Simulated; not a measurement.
**CH2O2S2: single points with varied inputs**

Aim: run CH2O2S2 under a spread of inputs, and see what each costs and gives.

The runs use an electronic-structure code, Gaussian basis; the settings change from run to run.

### 1 The geometry

An earlier PBE0-D4 in a triple-zeta def2 set relaxation fixed the geometry.

SMILES `OC1(O)SS1`, 7 atoms, charge 0, spin multiplicity 1.

Atoms are counted from 1 here; the program's logs count them from 0.

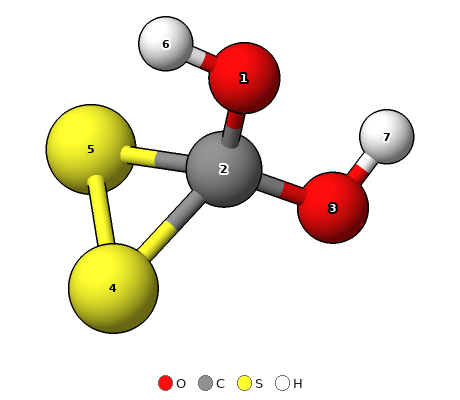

The geometry (oxygen red, carbon grey, sulfur yellow, hydrogen white); atoms are numbered from 1 in the order of the file.

Coordinates:

| atom | x (Å) | y (Å) | z (Å) |
| --- | --- | --- | --- |
| O1 | -0.4897 | 0.1996 | 1.0933 |
| C2 | 0.0294 | -0.1389 | -0.1241 |
| O3 | 1.0985 | -0.9471 | 0.0485 |
| S4 | -1.0527 | -0.5727 | -1.4830 |
| S5 | 0.0958 | 1.1836 | -1.3953 |
| H6 | -1.1662 | 0.8726 | 0.9593 |
| H7 | 1.5463 | -0.6653 | 0.8558 |

### 2 SPW92/x2c-TZVPPall

Set apart from the defaults: charge +1, multiplicity 2.

Contents of in.yaml:

```yaml
crystal:
  periodic: [false, false, false]
  atoms:
    - {symbol: O, position_ang: [-0.489718, 0.199633, 1.093279]}
    - {symbol: C, position_ang: [0.029366, -0.138883, -0.124128]}
    - {symbol: O, position_ang: [1.098539, -0.947102, 0.048477]}
    - {symbol: S, position_ang: [-1.052743, -0.572676, -1.483016]}
    - {symbol: S, position_ang: [0.095776, 1.183573, -1.395260]}
    - {symbol: H, position_ang: [-1.166222, 0.872635, 0.959253]}
    - {symbol: H, position_ang: [1.546302, -0.665279, 0.855796]}
basis:
  gaussian: {orbitals: x2c-TZVPPall}
total_charge: 1
magnetization: {spin_polarized: true, initial_magnetization: 1}
hamiltonian: {xc: {name: SPW92}}
```

Started as:

```bash
dft run in.yaml --threads 2 --pin off --events-out ev --progress --plain --max-ram 4352MiB
```

Log:

```text
Functional definition: SPW92
  name "SPW92"
  cite "Dirac, Proc. Camb. Phil. Soc. 26, 376 (1930) doi:10.1017/S0305004100016108"
  cite "Slater, Phys. Rev. 81, 385 (1951) doi:10.1103/PhysRev.81.385"
  cite "Perdew & Wang, Phys. Rev. B 45, 13244 (1992) doi:10.1103/PhysRevB.45.13244"
  exchange = slater_x
  correlation = pw_c
1184 factors; their error is unknown
mean field evaluation 1: about -26752.4566 eV, gradient 8.2e1 eV
mean field evaluation 2: about -26422.1221 eV, gradient 2.4e2 eV
mean field evaluation 4: about -26772.7402 eV, gradient 3.5e1 eV
mean field evaluation 8: about -26777.4834 eV, gradient 7.3e-1 eV
mean field evaluation 16: about -26777.4590 eV, gradient 5.0e-3 eV
mean field -26777.45897289 eV, -984.0534668401 hartree, gradient 4.7e-5 eV, S^2 0.751603; 1 other end points of the search recorded, 0 dependent functions left out
reference -26777.45900132 eV, -984.0534678849 hartree; 28, 27 occupied and 177, 178 virtual orbitals, 1184 factors
Total energy: -26777.45900132 eV, -984.0534678849 hartree
Relativity: scalar
```

Wall time 5.5 s (2 threads of Intel Xeon at 2.50GHz, shared host); peak memory 0.3 GiB.

⟨S²⟩ 0.752.

### 3 SVWN5/def2-SVPD

This run has multiplicity 3, atoms shaken by 0.08 Å.

Contents of in.yaml:

```yaml
crystal:
  periodic: [false, false, false]
  atoms:
    - {symbol: O, position_ang: [-0.535962, 0.170467, 1.152507]}
    - {symbol: C, position_ang: [0.116749, -0.158025, -0.185846]}
    - {symbol: O, position_ang: [0.998515, -0.977436, 0.113314]}
    - {symbol: S, position_ang: [-1.001466, -0.501628, -1.403382]}
    - {symbol: S, position_ang: [0.173960, 1.152013, -1.323551]}
    - {symbol: H, position_ang: [-1.040237, 0.932655, 1.041158]}
    - {symbol: H, position_ang: [1.485483, -0.642597, 0.787117]}
basis:
  gaussian: {orbitals: def2-SVPD}
magnetization: {spin_polarized: true, initial_magnetization: 2}
hamiltonian: {xc: {name: SVWN5}}
output: {forces: true}
```

The command is unchanged.

Log:

```text
Functional definition: SVWN5
  name "SVWN5"
  cite "Dirac, Proc. Camb. Phil. Soc. 26, 376 (1930) doi:10.1017/S0305004100016108"
  cite "Slater, Phys. Rev. 81, 385 (1951) doi:10.1103/PhysRev.81.385"
  cite "Vosko, Wilk & Nusair, Can. J. Phys. 58, 1200 (1980) doi:10.1139/p80-159"
  exchange = slater_x
  correlation = vwn5_c
1207 factors; their error is unknown
mean field evaluation 1: about -26699.1630 eV, gradient 5.0e1 eV
mean field evaluation 2: about -26607.2708 eV, gradient 1.4e2 eV
mean field evaluation 4: about -26707.4240 eV, gradient 1.3e1 eV
mean field evaluation 8: about -26708.2261 eV, gradient 3.8e-1 eV
mean field evaluation 16: about -26708.1805 eV, gradient 9.6e-4 eV
mean field -26708.18048238 eV, -981.5075292727 hartree, gradient 4.8e-6 eV, S^2 2.002443; 1 other end points of the search recorded, 0 dependent functions left out
the calculation of the forces begins
reference -26708.18052862 eV, -981.5075309717 hartree; 29, 27 occupied and 107, 109 virtual orbitals, 1207 factors
Total energy: -26708.18052862 eV, -981.5075309717 hartree
Atom 0 at    -0.535962     0.170467     1.152507 Å, force     2.640925    -2.622594    -1.717804 eV/Å
Atom 1 at     0.116749    -0.158025    -0.185846 Å, force    -4.445902     2.816286     3.434384 eV/Å
Atom 2 at     0.998515    -0.977436     0.113314 Å, force     1.603345    -5.090044    -3.255510 eV/Å
Atom 3 at    -1.001466    -0.501628    -1.403382 Å, force    -4.637323    -5.104592    -1.832792 eV/Å
Atom 4 at     0.173960     1.152013    -1.323551 Å, force     3.589918     5.579943    -0.394758 eV/Å
Atom 5 at    -1.040237     0.932655     1.041158 Å, force    -1.919196     2.803329    -0.344807 eV/Å
Atom 6 at     1.485483    -0.642597     0.787117 Å, force     3.168233     1.617672     4.111287 eV/Å
Dipole moment:     0.086275     0.220859     0.061624 e Å
```

It took 4 s on 2 threads of Intel Xeon at 2.50GHz, shared host.

Largest force 7.136 eV/Å, dipole 1.18 D, ⟨S²⟩ 2.002.

### 4 LC-wPBE/def2-TZVPD

Set apart from the defaults: the search for lower states set to off.

Contents of in.yaml:

```yaml
crystal:
  periodic: [false, false, false]
  atoms:
    - {symbol: O, position_ang: [-0.489718, 0.199633, 1.093279]}
    - {symbol: C, position_ang: [0.029366, -0.138883, -0.124128]}
    - {symbol: O, position_ang: [1.098539, -0.947102, 0.048477]}
    - {symbol: S, position_ang: [-1.052743, -0.572676, -1.483016]}
    - {symbol: S, position_ang: [0.095776, 1.183573, -1.395260]}
    - {symbol: H, position_ang: [-1.166222, 0.872635, 0.959253]}
    - {symbol: H, position_ang: [1.546302, -0.665279, 0.855796]}
basis:
  gaussian: {orbitals: def2-TZVPD}
hamiltonian: {xc: {name: LC-wPBE}}
scf: {lower_state_search: off}
```

Same command.

Log:

```text
Functional definition: LC-wPBE
  name "LC-wPBE"
  cite "Vydrov & Scuseria, J. Chem. Phys. 125, 234109 (2006) doi:10.1063/1.2409292"
  cite "Heyd & Scuseria, J. Chem. Phys. 120, 7274 (2004) doi:10.1063/1.1668634"
  cite "Ernzerhof & Perdew, J. Chem. Phys. 109, 3313 (1998) doi:10.1063/1.476928"
  cite "Perdew, Burke & Ernzerhof, Phys. Rev. Lett. 77, 3865 (1996) doi:10.1103/PhysRevLett.77.3865"
  parent pbe
  parameter omega = 0.4/bohr
  exchange = pbe_x_sr(omega) + exact_x_lr(omega)
  correlation = pbe_c
these checks for a lower state are left out or cut short: stability, starts, cluster_reference, orbital_swaps, neighbouring_geometries, increment
1230 factors; their error is unknown
449 factors; integrals over basis functions are off by at most 3.6e-5 eV
mean field evaluation 1: about -26822.2873 eV, gradient 5.5e1 eV
mean field evaluation 2: about -26822.0880 eV, gradient 5.9e1 eV
mean field evaluation 4: about -26827.0768 eV, gradient 1.1e0 eV
mean field evaluation 8: about -26827.0808 eV, gradient 6.2e-2 eV
mean field evaluation 16: about -26827.0601 eV, gradient 5.1e-4 eV
mean field -26827.06012026 eV, -985.8762753850 hartree, gradient 5.1e-6 eV, S^2 0.000000; 0 other end points of the search recorded, 0 dependent functions left out
reference -26827.06012027 eV, -985.8762753854 hartree; 28, 28 occupied and 199, 199 virtual orbitals, 1230 factors
Total energy: -26827.06012027 eV, -985.8762753854 hartree
Checks for a lower state left out: stability, starts, cluster_reference, orbital_swaps, neighbouring_geometries, increment
```

Run time: 6 s. Hardware: 2 threads of Intel Xeon at 2.50GHz, shared host; peak memory 0.42 GiB.

### 5 BHLYP/aug-pcseg-2

Set apart from the defaults: atoms shaken by 0.15 Å, D3(BJ) with three-body dispersion, high accuracy.

Contents of in.yaml:

```yaml
crystal:
  periodic: [false, false, false]
  atoms:
    - {symbol: O, position_ang: [-0.379463, 0.099478, 0.889021]}
    - {symbol: C, position_ang: [-0.188512, -0.373968, -0.138758]}
    - {symbol: O, position_ang: [1.035691, -0.816769, 0.130436]}
    - {symbol: S, position_ang: [-1.001513, -0.696949, -1.387902]}
    - {symbol: S, position_ang: [0.115711, 0.939352, -1.322782]}
    - {symbol: H, position_ang: [-1.110997, 0.826495, 0.801440]}
    - {symbol: H, position_ang: [1.488104, -0.820105, 0.708857]}
basis:
  gaussian: {orbitals: aug-pcseg-2}
hamiltonian: {xc: {name: BHLYP}, dispersion: d3bjatm}
accuracy: high
output: {forces: true}
```

The command is unchanged.

Log:

```text
Functional definition: BHLYP
  name "BHLYP"
  cite "Becke, J. Chem. Phys. 98, 1372 (1993) doi:10.1063/1.464304"
  cite "Becke, Phys. Rev. A 38, 3098 (1988) doi:10.1103/PhysRevA.38.3098"
  cite "Lee, Yang & Parr, Phys. Rev. B 37, 785 (1988) doi:10.1103/PhysRevB.37.785"
  parameter a = 0.5
  exchange = (1 - a)*b88_x + a*exact_x
  correlation = lyp_c
4340 factors; integrals over basis functions are off by at most 3.6e-9 eV
mean field evaluation 1: about -26819.3287 eV, gradient 6.7e1 eV
mean field evaluation 2: about -26814.9349 eV, gradient 8.2e1 eV
mean field evaluation 4: about -26826.4512 eV, gradient 3.3e0 eV
mean field evaluation 8: about -26826.5761 eV, gradient 2.2e-1 eV
mean field evaluation 16: about -26826.5763 eV, gradient 3.7e-4 eV
mean field -26826.57627419 eV, -985.8584943700 hartree, gradient 3.5e-8 eV, S^2 0.000000; 0 other end points of the search recorded, 0 dependent functions left out
the calculation of the forces begins
reference -26826.57630227 eV, -985.8584954019 hartree; 28, 28 occupied and 256, 256 virtual orbitals, 4340 factors
Total energy: -26826.86318607 eV, -985.8690381870 hartree
Atom 0 at    -0.379463     0.099478     0.889021 Å, force   -11.122976     9.858007    16.207140 eV/Å
Atom 1 at    -0.188512    -0.373968    -0.138758 Å, force    11.064400    -2.305677    -2.742000 eV/Å
Atom 2 at     1.035691    -0.816769     0.130436 Å, force   -11.313243    -6.394444   -25.162669 eV/Å
Atom 3 at    -1.001513    -0.696949    -1.387902 Å, force    -6.048040    -3.926715    -7.104098 eV/Å
Atom 4 at     0.115711     0.939352    -1.322782 Å, force     0.651263     4.210139    -4.194580 eV/Å
Atom 5 at    -1.110997     0.826495     0.801440 Å, force     1.848440    -2.219394     0.948630 eV/Å
Atom 6 at     1.488104    -0.820105     0.708857 Å, force    14.920156     0.778084    22.047577 eV/Å
Dipole moment:    -0.226010     0.052334     0.384000 e Å
```

Run time: 87 s. Hardware: 2 threads of Intel Xeon at 2.50GHz, shared host; peak memory 2.5 GiB.

Largest force 28.320 eV/Å, dipole 2.15 D.

### 6 MP2/6-31G

Options: charge +1, multiplicity 2, restricted open-shell orbitals.

Contents of in.yaml:

```yaml
crystal:
  periodic: [false, false, false]
  atoms:
    - {symbol: O, position_ang: [-0.489718, 0.199633, 1.093279]}
    - {symbol: C, position_ang: [0.029366, -0.138883, -0.124128]}
    - {symbol: O, position_ang: [1.098539, -0.947102, 0.048477]}
    - {symbol: S, position_ang: [-1.052743, -0.572676, -1.483016]}
    - {symbol: S, position_ang: [0.095776, 1.183573, -1.395260]}
    - {symbol: H, position_ang: [-1.166222, 0.872635, 0.959253]}
    - {symbol: H, position_ang: [1.546302, -0.665279, 0.855796]}
basis:
  gaussian: {orbitals: 6-31G}
total_charge: 1
magnetization: {spin_polarized: false, initial_magnetization: 1}
hamiltonian: {xc: {name: HF}}
correlation: {method: mp2}
output: {forces: true}
```

Same command.

Log:

```text
Functional definition: HF
  name "HF"
  cite "Fock, Z. Phys. 61, 126 (1930) doi:10.1007/BF01340294"
  parent pbe
  exchange = exact_x
  correlation = 0
624 factors; integrals over basis functions are off by at most 2.4e-4 eV
mean field evaluation 1: about -26749.3338 eV, gradient 5.2e1 eV
mean field evaluation 2: about -26749.3491 eV, gradient 5.2e1 eV
mean field evaluation 4: about -26754.7663 eV, gradient 3.4e0 eV
mean field evaluation 8: about -26754.8158 eV, gradient 2.2e-1 eV
mean field evaluation 16: about -26754.8559 eV, gradient 5.4e-1 eV
mean field evaluation 32: about -26754.8379 eV, gradient 4.0e-6 eV
mean field -26754.86741378 eV, -983.2232423559 hartree, gradient 2.3e-6 eV, S^2 0.750000; 5 other end points of the search recorded, 0 dependent functions left out
mean field evaluation 64: about -26754.9148 eV, gradient 5.6e-2 eV
13 core orbitals not correlated: weight in the atoms' cores, before any rotation towards them, 1.000 or more for the frozen orbitals, at most 0.000 for the correlated occupied ones
reference -26754.86741378 eV, -983.2232423559 hartree; 15, 14 occupied and 29, 30 virtual orbitals, 624 factors
second order -12.45498386 eV of doubles, -0.04105843 eV of singles
the calculation of the forces begins
Total energy: -26767.36345608 eV, -983.6824634402 hartree
Atom 0 at    -0.489718     0.199633     1.093279 Å, force    -0.188679    -0.140927     0.178922 eV/Å
Atom 1 at     0.029366    -0.138883    -0.124128 Å, force     1.810926    -0.393273     3.010058 eV/Å
Atom 2 at     1.098539    -0.947102     0.048477 Å, force    -0.008613    -0.422278    -1.016537 eV/Å
Atom 3 at    -1.052743    -0.572676    -1.483016 Å, force    -1.730419    -1.071645    -2.369132 eV/Å
Atom 4 at     0.095776     1.183573    -1.395260 Å, force     0.149828     1.483386    -1.747718 eV/Å
Atom 5 at    -1.166222     0.872635     0.959253 Å, force    -0.956368     0.836006     0.891758 eV/Å
Atom 6 at     1.546302    -0.665279     0.855796 Å, force     0.923325    -0.291270     1.052648 eV/Å
Dipole moment:    -0.292518     0.430841    -0.109657 e Å
```

Wall time 7.5 s (2 threads of Intel Xeon at 2.50GHz, shared host).

Largest force 3.535 eV/Å.

(Part 1 of 2 ends here.)
